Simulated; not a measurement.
# ZnS: random displacements

The task, for ZnS: compute energies and forces of randomly disturbed cells.

Program: an electronic-structure code. Level of theory: DFT r2SCAN, scalar-relativistic, plane waves, PAW. These are calculated values, not measurements.

1 further run of the same task is left out (set aside as unsound or not needed). Runs told in other sessions of the task aren't counted.

## 1. The starting structure

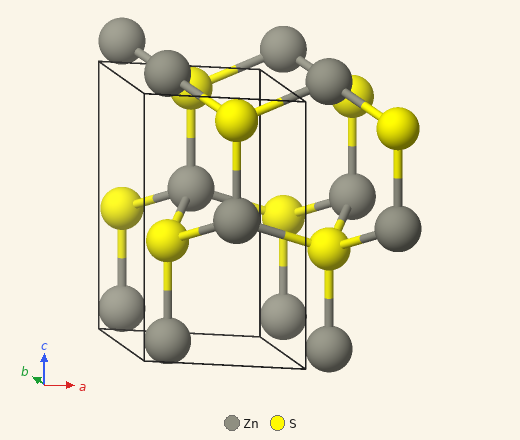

The starting structure, seen slightly off an axis (zinc grey, sulfur yellow). 2×2×1 cells are drawn.

As a file:

```xyz
4
Lattice="3.8067 0.0000 0.0000 -1.9034 3.2967 0.0000 0.0000 0.0000 6.2457" Properties=species:S:1:pos:R:3 pbc="T T T"
Zn    0.0000    2.1978    0.0337
Zn    1.9034    1.0989    3.1565
S     0.0000    2.1978    2.3710
S     1.9034    1.0989    5.4938
```

This cell was relaxed beforehand with the same method: volume 19.60 Å³/atom, gap on the mesh 2.78 eV.

## 2. Zero of energy

Reference values: F = -8466.8882 eV; pressure -0.03 GPa; largest force 0.000 eV/Å; gap on the mesh 2.78 eV. It was computed beforehand with the settings of the runs below.

## 3. Setting up random displacements

All atoms are moved at random with no net shift, in some cells together with a random strain.

## 4. Point rms move = 0.086 Å

File input.yaml:

```yaml
crystal:
  lattice:
    - [3.9653356613, 0.044395489, -0.0161692263]
    - [-1.9442202093, 3.1519566582, 0.1842054784]
    - [-0.0265290483, 0.3336665029, 6.2650997468]
  atoms:
    - { symbol: Zn, position: [0.3355038459, 0.6597779515, -0.0048248203] }
    - { symbol: Zn, position: [0.6749762403, 0.3316638806, 0.5181372515] }
    - { symbol: S, position: [0.3201674922, 0.6852456622, 0.38567386] }
    - { symbol: S, position: [0.6693524216, 0.3233125057, 0.8710137088] }
basis:
  ecutwfc: 500
kpoints:
  mp_grid: { grid: [6, 6, 4] }
hamiltonian:
  xc: r2scan
scf:
  occupations: { method: gaussian, width: 0.05 }
output:
  forces: true
  stress: true
  eigenvalues: true
```

Run with:

```sh
$ dft run input.yaml --threads 2 --pin off --max-ram 5120MiB --backend cpu --events-out ev --progress --plain --runs-dir out
```

The program printed, shortened:

```text
Warning: RAYON_NUM_THREADS=2 ignored (pool sized by the plan → 2); use --threads N
[...]
Pseudopotentials: kind: paw
Pseudopotential: Zn, paw, valence charge 12, recommended cutoff 500 eV (meta_gga), Zn.paw
Pseudopotential: S, paw, valence charge 6, recommended cutoff 500 eV (meta_gga), S.paw
Functional definition: r2SCAN
[...]
Crystal: 4 atoms, lattice volume = 78.611 Å³
Basis set: ecut = 500 eV, 1997 PW (Γ), exchange–correlation on 120×120×192 points (64 copies of the dense FFT grid, shifted against one another)
Bands: 22, of which v1, the nominal top of the filled ones, is band 18 counted from 1 (17 counted from 0)
Symmetry: 1 space group operations
Space group: P1 (ITA 1), of the structure as read, at distance tolerance 4.3e-5 Å
k-points: 76 of 144 (time reversal used)
[...]
SCF iter   1: F=—  HF=-8466.523154 eV  |F-HF|=—  |Δ(HF+E_count)|=         —  Δρ=1.55e-2  dr2=9.27e-2  dr2_τ=1.48e-2  ethr=1.77e-3  ⟨swp⟩=6.6  Hψ=8554  notcnv=0
[...]
SCF iter   8: F=-8466.520870 eV  HF=-8466.520870 eV  |F-HF|=1.48e-8  |Δ(HF+E_count)|=   3.81e-7  Δρ=5.65e-6  dr2=2.36e-8  dr2_τ=5.09e-10  ethr=2.78e-10  ⟨swp⟩=6.0  Hψ=8712  notcnv=0
[...]
SCF converged after 8 iterations
Free energy (F): -8466.520870 eV
[...]
E sigma→0 (E₀):  -8466.520870 eV
Fermi energy:    7.015749 eV
[...]
--- Forces (eV/Å), atoms counted from 1 ---
  atom   1  Zn    -0.07792040    -1.14833863     0.75118005
  atom   2  Zn    -0.40997836     0.19431103    -1.05634307
  atom   3  S      0.49229074    -0.43648096    -0.56373858
  atom   4  S     -0.00439242     1.39052185     0.86887722
[...]
--- Stress (GPa, compression-positive) ---
       -4.712799       0.115018      -0.563145
        0.115018       6.236273      -4.062636
       -0.563145      -4.062637       1.940058
  P = ⅓ Tr σ = 1.1545 GPa (11.545 kbar)
--- Band table (eV; the first three rows and the last of 76) ---
  k-point 0: bands = ["-8.2982", "-7.0775", "-1.2020", "-1.0764", "-1.0712", "-0.8004", "-0.7112", "-0.6199", "-0.5956", "-0.3709", "-0.3536", "-0.2755", "0.2195", "4.4401", "4.7725", "5.3835", "5.5057", "5.8641", "8.1674", "9.2398", "11.9149", "12.5981"]
[...]
```

It took 18 s on 2 threads of Arm Neoverse V2, shared host; peak memory 0.55 GiB.

## 5. Point rms move = 0.086 Å

File input.yaml:

```yaml
crystal:
  lattice:
    - [4.0511863899, 0.101023424, -0.0222022121]
    - [-1.9381043433, 3.0994560306, -0.0480970572]
    - [-0.0364274422, -0.1121527769, 6.3433670773]
  atoms:
    - { symbol: Zn, position: [0.3368810266, 0.6994385076, 0.0028008373] }
    - { symbol: Zn, position: [0.6679980888, 0.3120918396, 0.501546515] }
    - { symbol: S, position: [0.3285241529, 0.6685513348, 0.3895042235] }
    - { symbol: S, position: [0.6665967317, 0.3199183179, 0.8761484242] }
basis:
  ecutwfc: 500
kpoints:
  mp_grid: { grid: [6, 6, 4] }
hamiltonian:
  xc: r2scan
scf:
  occupations: { method: gaussian, width: 0.05 }
output:
  forces: true
  stress: true
  eigenvalues: true
```

Run with:

```sh
$ dft run input.yaml --threads 2 --pin off --max-ram 5120MiB --backend cpu --events-out ev --progress --plain --runs-dir out
```

The program printed, shortened:

```text
[...]
SCF converged after 8 iterations
Free energy (F): -8466.400453 eV
[...]
E sigma→0 (E₀):  -8466.400453 eV
Fermi energy:    6.578911 eV
[...]
--- Forces (eV/Å), atoms counted from 1 ---
  atom   1  Zn     0.03883969    -1.57404604     0.61122379
  atom   2  Zn    -0.02370919     1.61894393     0.51595590
  atom   3  S     -0.03362369    -1.78486127    -1.02920397
  atom   4  S      0.01849580     1.73996734    -0.09800055
[...]
--- Stress (GPa, compression-positive) ---
       -7.477939      -1.465633       0.428915
       -1.465634      11.089781       1.005373
        0.428915       1.005373      -2.593336
  P = ⅓ Tr σ = 0.3395 GPa (3.395 kbar)
--- Band table (eV; the first three rows and the last of 76) ---
  k-point 0: bands = ["-8.3907", "-7.5123", "-1.4084", "-1.3539", "-1.2643", "-1.1954", "-1.1573", "-0.8672", "-0.8048", "-0.7466", "-0.7392", "-0.5872", "0.0948", "4.1100", "4.6799", "4.9323", "5.1916", "5.4160", "7.7418", "8.6283", "11.5059", "12.0379"]
[...]
```

Wall time 19 s (2 threads of Arm Neoverse V2, shared host); peak memory 0.52 GiB.

## 6. rms move = 0.080 Å

File input.yaml:

```yaml
crystal:
  lattice:
    - [3.8067217473, 0.0, 0.0]
    - [-1.9033608736, 3.2967177383, 0.0]
    - [0.0, 0.0, 6.2457351521]
  atoms:
    - { symbol: Zn, position: [0.3422389936, 0.6586468382, 0.0122788351] }
    - { symbol: Zn, position: [0.6409774676, 0.339961896, 0.5009278719] }
    - { symbol: S, position: [0.3482655505, 0.6809611847, 0.382361478] }
    - { symbol: S, position: [0.6685179883, 0.3204300811, 0.874431815] }
basis:
  ecutwfc: 500
kpoints:
  mp_grid: { grid: [6, 6, 4] }
hamiltonian:
  xc: r2scan
scf:
  occupations: { method: gaussian, width: 0.05 }
output:
  forces: true
  stress: true
  eigenvalues: true
```

Run with:

```sh
$ dft run input.yaml --threads 2 --pin off --max-ram 5120MiB --backend cpu --events-out ev --progress --plain --runs-dir out
```

The program printed, shortened:

```text
[...]
SCF converged after 8 iterations
Free energy (F): -8466.805584 eV
[...]
E sigma→0 (E₀):  -8466.805584 eV
Fermi energy:    7.025233 eV
[...]
--- Forces (eV/Å), atoms counted from 1 ---
  atom   1  Zn    -0.06001885    -0.06407093    -0.38806763
  atom   2  Zn     0.83652758    -0.04323974     0.33902924
  atom   3  S     -0.81135553    -0.04054281    -0.27368838
  atom   4  S      0.03484945     0.14785345     0.32270167
[...]
--- Stress (GPa, compression-positive) ---
       -0.107294      -1.588043       0.935857
       -1.588043       0.786633      -0.201282
        0.935857      -0.201282       0.361476
  P = ⅓ Tr σ = 0.3469 GPa (3.469 kbar)
--- Band table (eV; the first three rows and the last of 76) ---
  k-point 0: bands = ["-8.1780", "-7.1404", "-1.0833", "-0.9917", "-0.9143", "-0.7396", "-0.7239", "-0.4914", "-0.4771", "-0.3155", "-0.3019", "-0.1961", "0.1272", "4.5041", "4.8370", "5.5136", "5.6006", "5.6680", "8.3825", "9.2602", "12.2292", "12.5687"]
[...]
```

Wall time 18 s (2 threads of Arm Neoverse V2, shared host); peak memory 0.55 GiB.

## 7. Point rms move = 0.151 Å

File input.yaml:

```yaml
crystal:
  lattice:
    - [3.773776766, -0.0137755618, 0.0062583355]
    - [-1.8988183694, 3.3055953858, -0.0134983475]
    - [0.010268128, -0.0196447362, 6.2444813524]
  atoms:
    - { symbol: Zn, position: [0.3721422544, 0.6899763877, -0.0202458211] }
    - { symbol: Zn, position: [0.648489638, 0.3465331554, 0.5274169001] }
    - { symbol: S, position: [0.3394839371, 0.6465487626, 0.3757072746] }
    - { symbol: S, position: [0.6398841705, 0.3169416944, 0.8871216464] }
basis:
  ecutwfc: 500
kpoints:
  mp_grid: { grid: [6, 6, 4] }
hamiltonian:
  xc: r2scan
scf:
  occupations: { method: gaussian, width: 0.05 }
output:
  forces: true
  stress: true
  eigenvalues: true
```

Run with:

```sh
$ dft run input.yaml --threads 2 --pin off --max-ram 5120MiB --backend cpu --events-out ev --progress --plain --runs-dir out
```

The program printed, shortened:

```text
Warning: RAYON_NUM_THREADS=2 ignored (pool sized by the plan → 2); use --threads N
[...]
[... 4 set-up lines as earlier in the session ...]
[...]
Crystal: 4 atoms, lattice volume = 77.733 Å³
Basis set: ecut = 500 eV, 1969 PW (Γ), exchange–correlation on 120×120×192 points (64 copies of the dense FFT grid, shifted against one another)
Bands: 22, of which v1, the nominal top of the filled ones, is band 18 counted from 1 (17 counted from 0)
[... 2 set-up lines as earlier in the session ...]
k-points: 76 of 144 (time reversal used)
[...]
SCF iter   1: F=—  HF=-8466.444925 eV  |F-HF|=—  |Δ(HF+E_count)|=         —  Δρ=1.54e-2  dr2=9.07e-2  dr2_τ=1.63e-2  ethr=1.77e-3  ⟨swp⟩=6.6  Hψ=8576  notcnv=0
[...]
SCF iter   7: F=-8466.444003 eV  HF=-8466.444003 eV  |F-HF|=7.35e-8  |Δ(HF+E_count)|=   3.99e-7  Δρ=1.06e-5  dr2=6.44e-8  dr2_τ=1.25e-9  ethr=2.78e-10  ⟨swp⟩=3.4  Hψ=7660  notcnv=0
[...]
SCF converged after 7 iterations
Free energy (F): -8466.444003 eV
[...]
E sigma→0 (E₀):  -8466.444003 eV
Fermi energy:    7.221819 eV
[...]
--- Forces (eV/Å), atoms counted from 1 ---
  atom   1  Zn    -0.93321894    -0.91212793     1.44399700
  atom   2  Zn     0.85173852    -0.56893073    -1.13396357
  atom   3  S     -0.92508098     0.63721186     0.02538659
  atom   4  S      1.00658113     0.84383764    -0.33548071
[...]
--- Stress (GPa, compression-positive) ---
        2.749664      -3.741103       0.421604
       -3.741103       4.156251      -1.530763
        0.421604      -1.530763       0.730970
  P = ⅓ Tr σ = 2.5456 GPa (25.456 kbar)
--- Band table (eV; the first three rows and the last of 76) ---
[... band rows left out ...]
[...]
```

Wall time 16 s (2 threads of Arm Neoverse V2, shared host); peak memory 0.54 GiB.

## 8. rms move = 0.136 Å

File input.yaml:

```yaml
crystal:
  lattice:
    - [4.009125812, -0.0332591412, -0.0123913598]
    - [-2.0333661671, 3.1702986206, 0.1496314628]
    - [-0.0203306563, 0.2717435893, 6.8669372256]
  atoms:
    - { symbol: Zn, position: [0.3579531783, 0.6948921139, 0.0235396165] }
    - { symbol: Zn, position: [0.6477000567, 0.2959319066, 0.5103541242] }
    - { symbol: S, position: [0.3345884769, 0.6956220738, 0.3782054636] }
    - { symbol: S, position: [0.6597582881, 0.3135539057, 0.8579007958] }
basis:
  ecutwfc: 500
kpoints:
  mp_grid: { grid: [6, 6, 4] }
hamiltonian:
  xc: r2scan
scf:
  occupations: { method: gaussian, width: 0.05 }
output:
  forces: true
  stress: true
  eigenvalues: true
  write_density: true
  write_potential: true
  elf: true
  volumetric_format: npy
```

Run with:

```sh
$ dft run input.yaml --threads 2 --pin off --max-ram 5120MiB --backend cpu --events-out ev --progress --plain --runs-dir out
```

The program printed:

```text
Warning: RAYON_NUM_THREADS=2 ignored (pool sized by the plan → 2); use --threads N
Engine: dft, aarch64-unknown-linux-gnu
[... 4 set-up lines as earlier in the session ...]
  parameter k0 = 0.174
  parameter k1 = 0.065
  parameter a1 = 4.9479
  exchange = r2scan_x(k0 = k0, k1 = k1, a1 = a1)
  correlation = r2scan_c
Crystal: 4 atoms, lattice volume = 86.658 Å³
Basis set: ecut = 500 eV, 2211 PW (Γ), exchange–correlation on 120×120×216 points (64 copies of the dense FFT grid, shifted against one another)
Bands: 22, of which v1, the nominal top of the filled ones, is band 18 counted from 1 (17 counted from 0)
[... 1 set-up line as earlier in the session ...]
Space group: P1 (ITA 1), of the structure as read, at distance tolerance 4.4e-5 Å
k-points: 76 of 144 (time reversal used)
Non-local potential: Zn, projectors of the file, l = 0: 2, l = 1: 2, l = 2: 3, l = 3: 1
Non-local potential: S, projectors of the file, l = 0: 2, l = 1: 2, l = 2: 2
PAW form: soft (Blöchl's): semilocal exchange-correlation on the pseudo side does not see the compensation charge
PAW frozen core: Zn, regenerated for the run's functional (the file was generated under x = pbe(κ = 0.804, μ = 0.2195149727645171), c = pbe(β = 0.06672455060314922))
PAW frozen core: S, regenerated for the run's functional (the file was generated under x = pbe(κ = 0.804, μ = 0.2195149727645171), c = pbe(β = 0.06672455060314922))
PAW one-centre angular grid: Zn, 590 points (default); XC on 261 of its mesh's 2673 points in the sphere
PAW one-centre angular grid: S, 302 points (default); XC on 160 Gauss nodes
Initial density: superposition of atomic densities (neutral atoms: chi_scale 0, normalization atom), corrected by the library's trained network
Initial wavefunctions: pseudopotential atomic-orbital guess
Functional: x = r2scan, c = r2scan; τ floored in thin density (d = 2e-4 eV/Å³)
SCF iter   1: F=—  HF=-8466.041048 eV  |F-HF|=—  |Δ(HF+E_count)|=         —  Δρ=1.50e-2  dr2=9.39e-2  dr2_τ=1.21e-2  ethr=1.77e-3  ⟨swp⟩=6.0  Hψ=8153  notcnv=0
preconditioner: auto → Resta (q_TF=auto, 2.357 Å⁻¹)  ε∞=5.8  [insulator: Δε(μ)=1.668 eV  Ē_g=10.928 eV  σ=0.050 eV  W_gap=1.00  n_scr=22 (ndim 8)  ℏωp=23.9 eV  f_vac=0.042  D(μ)=0.00/eV (n_scr^D=0)  ε∞_Penn≈5.8]
SCF iter   2: F=—  HF=-8466.035299 eV  |F-HF|=—  |Δ(HF+E_count)|=   5.75e-3  Δρ=2.42e-3  dr2=3.68e-3  dr2_τ=4.99e-4  ethr=2.61e-4  ⟨swp⟩=2.1  Hψ=3807  notcnv=0
SCF iter   3: F=—  HF=-8466.032082 eV  |F-HF|=—  |Δ(HF+E_count)|=   3.22e-3  Δρ=3.18e-3  dr2=4.33e-3  dr2_τ=2.86e-5  ethr=1.02e-5  ⟨swp⟩=2.0  Hψ=3187  notcnv=0
SCF iter   4: F=—  HF=-8466.031656 eV  |F-HF|=—  |Δ(HF+E_count)|=   4.26e-4  Δρ=8.55e-4  dr2=3.70e-4  dr2_τ=6.78e-6  ethr=1.02e-5  ⟨swp⟩=1.1  Hψ=1780  notcnv=0
SCF iter   5: F=—  HF=-8466.031690 eV  |F-HF|=—  |Δ(HF+E_count)|=   3.39e-5  Δρ=2.14e-4  dr2=3.76e-5  dr2_τ=7.15e-7  ethr=1.03e-6  ⟨swp⟩=2.8  Hψ=3019  notcnv=0
SCF iter   6: F=—  HF=-8466.031697 eV  |F-HF|=—  |Δ(HF+E_count)|=   6.79e-6  Δρ=1.17e-4  dr2=9.14e-6  dr2_τ=1.56e-7  ethr=1.04e-7  ⟨swp⟩=2.0  Hψ=2888  notcnv=0
SCF iter   7: F=—  HF=-8466.031693 eV  |F-HF|=—  |Δ(HF+E_count)|=   3.38e-6  Δρ=2.47e-5  dr2=4.56e-7  dr2_τ=9.96e-9  ethr=2.54e-8  ⟨swp⟩=2.0  Hψ=2857  notcnv=0
SCF iter   8: F=-8466.031694 eV  HF=-8466.031694 eV  |F-HF|=2.86e-8  |Δ(HF+E_count)|=   6.91e-7  Δρ=8.40e-6  dr2=6.23e-8  dr2_τ=1.44e-9  ethr=2.78e-10  ⟨swp⟩=10.0  Hψ=13627  notcnv=0
SCF 1 converged in 8 iterations: F = -8466.031694 eV  dr2 = 6.23e-8
SCF converged after 8 iterations
Free energy (F): -8466.031694 eV
Harris-Foulkes:  -8466.031694 eV  (|F-HF|=2.86e-8)
Internal energy: -8466.031694 eV  (E = F + TS)
E sigma→0 (E₀):  -8466.031694 eV
Fermi energy:    5.510383 eV
--- Per-component energies (eV) ---
  E_band       = -38.854866
  E_kinetic    = 471.308457
  E_local      = -4235.571645  (includes V_loc(G=0)·N_el)
  E_nonlocal   = 1294.503504
  E_hartree    = 1772.087048
  E_xc         = -429.045775
  E_vxc        = -292.937452  (∫ρ·V_xc dr)
  E_paw        = -4921.409515  (= ΣΔE_a)
  E_vpaw       = -834.894443  (= ΣTr[D̂ρ^β])
  E_aug_tail   = -0.000098  (compensation charges beyond the density's cutoff)
  E_vtau       = 14.557903  (kinetic-family band-sum trace: ∫τ·v_τ [+ j·A + Jᵃ·Aᵃ] dr)
  E_ewald      = -2417.318899
  E_core_change = -0.584771  (= ΣΔE_core)
  E_smearing   = -0.000000  (= −TS)
  E_closure    = 0.000000  (closes the sum)
  Σ components = -8466.031694   (vs F -8466.031694, Δ=0.00e0)
--- Forces (eV/Å), atoms counted from 1 ---
  atom   1  Zn    -0.07257510    -1.11470290    -0.16340989
  atom   2  Zn    -0.06352865     1.34779207     0.43741928
  atom   3  S      0.16049614    -1.61168907    -0.67691955
  atom   4  S     -0.02438642     1.37861354     0.40286187
  max |Σ_I F_I| component: 4.83e-5 eV/Å
--- Stress (GPa, compression-positive) ---
       -7.118281       0.910815       0.184490
        0.910815       6.011512      -1.709244
        0.184490      -1.709245      -9.922809
  P = ⅓ Tr σ = -3.6765 GPa (-36.765 kbar)
--- Band table (eV; the first three rows and the last of 76) ---
  k-point 0: bands = ["-8.8242", "-8.0067", "-2.1106", "-2.0262", "-1.9271", "-1.8073", "-1.7466", "-1.5878", "-1.5599", "-1.5165", "-1.4969", "-1.4233", "-0.7022", "3.5879", "3.9774", "4.1274", "4.5280", "4.6672", "6.3536", "8.6214", "10.9141", "11.1857"]
  k-point 1: bands = ["-8.7583", "-8.0977", "-2.1075", "-2.0202", "-1.9311", "-1.8244", "-1.7501", "-1.7001", "-1.5547", "-1.5515", "-1.4990", "-1.4876", "-0.0522", "2.7842", "3.9652", "4.0108", "4.4693", "4.6055", "7.3307", "8.6093", "10.7869", "11.1750"]
  k-point 2: bands = ["-8.6686", "-8.2120", "-2.1045", "-2.0092", "-1.9403", "-1.8599", "-1.7858", "-1.7527", "-1.5527", "-1.5491", "-1.5016", "-1.4932", "1.2104", "1.2871", "4.0440", "4.0723", "4.3521", "4.5433", "8.3055", "8.4760", "10.7226", "11.1798"]
  k-point 75: bands = ["-8.0989", "-7.6788", "-2.0480", "-1.9699", "-1.8668", "-1.7605", "-1.6298", "-1.6051", "-1.5287", "-1.4706", "-1.3690", "-1.3531", "-0.0757", "0.3544", "2.3884", "2.5649", "3.3394", "3.8789", "7.7446", "8.4133", "9.8899", "10.6469"]
```

Wall time 25 s (2 threads of Arm Neoverse V2, shared host); peak memory 0.56 GiB.

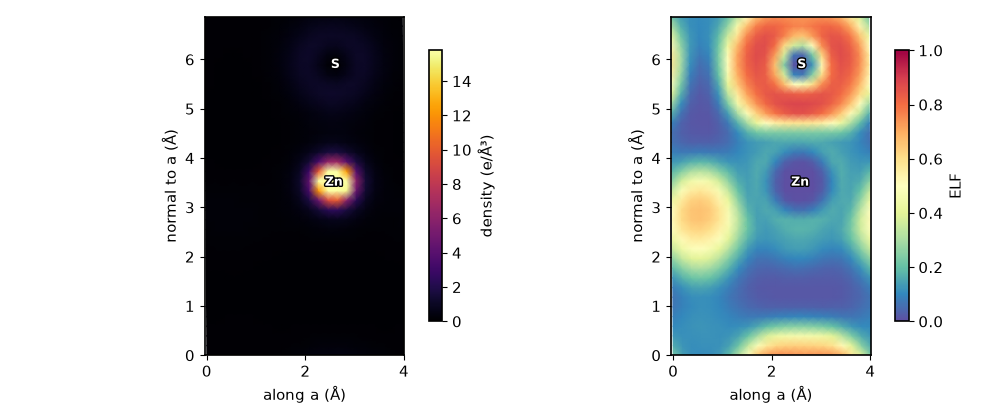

Density (left) and ELF (right) in a lattice plane of the grid's cell (edges 4.01 and 6.87 Å, at 0.296 of the third edge), which holds Zn and S. Only atoms in the plane are labelled; the density scale stops at 15.79 e/Å³. Both are smooth fields of the valence electrons: close to the nuclei they are not physical.

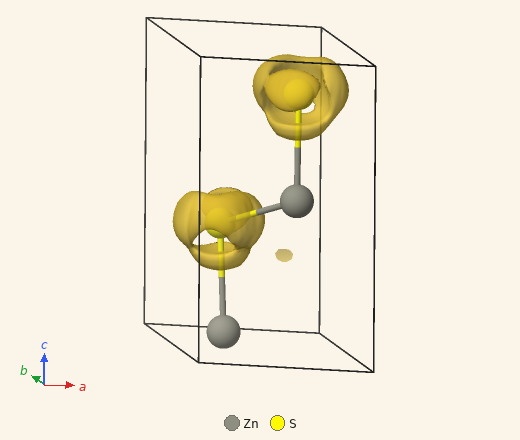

Surface of ELF = 0.84, drawn in one cell.

Maxima of ELF outside the ion cores: 0.91 on the S–Zn line, 0.9 Å from S; 0.90 in the shell around S, 0.8 Å from S.

## 9. Results of the scan

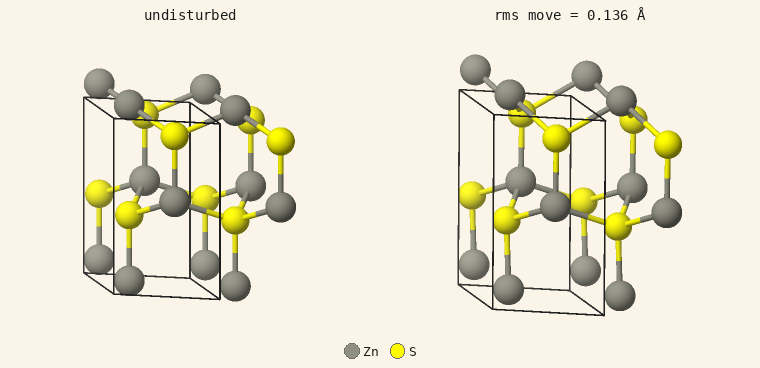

The undisturbed cell and the costliest point of the scan, at one scale, with neighbouring cells.

The scan, with free energies counted from the undisturbed cell:

```csv
rms move (Å),ΔE (meV/atom),largest force (eV/Å),shortest distance (Å),pressure (GPa),gap on the mesh (eV)
0.000,0.0,0.00,2.33,0.0,2.78
0.080,20.7,0.90,2.22,0.3,2.71
0.086,121.9,2.06,2.13,0.3,2.33
0.086,91.8,1.64,2.17,1.2,2.30
0.136,214.1,1.76,2.17,-3.7,1.69
0.151,111.1,1.95,2.16,2.5,2.38
```

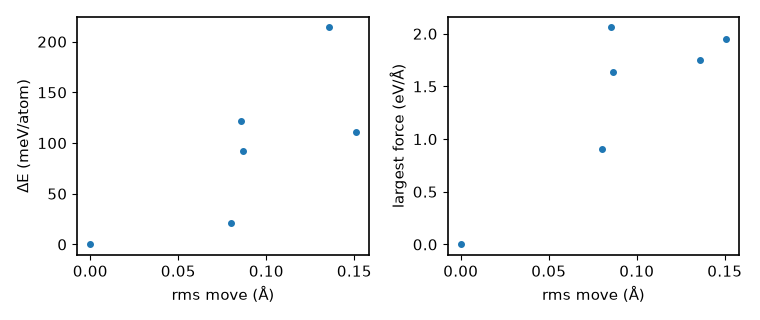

ΔE and largest force along the scan.

## 10. Outcome

| quantity | value |
| --- | --- |
| costliest cell | 214.1 meV/atom at an rms move of 0.136 Å |

The cost runs from 20.7 to 214.1 meV/atom. Energy over the square of the rms move lies between 3.2 and 16.7 eV/Å² per atom; a harmonic solid under isotropic random moves would keep it roughly constant, while strain and close contacts change it. The gap on the mesh stays between 1.69 and 2.78 eV.
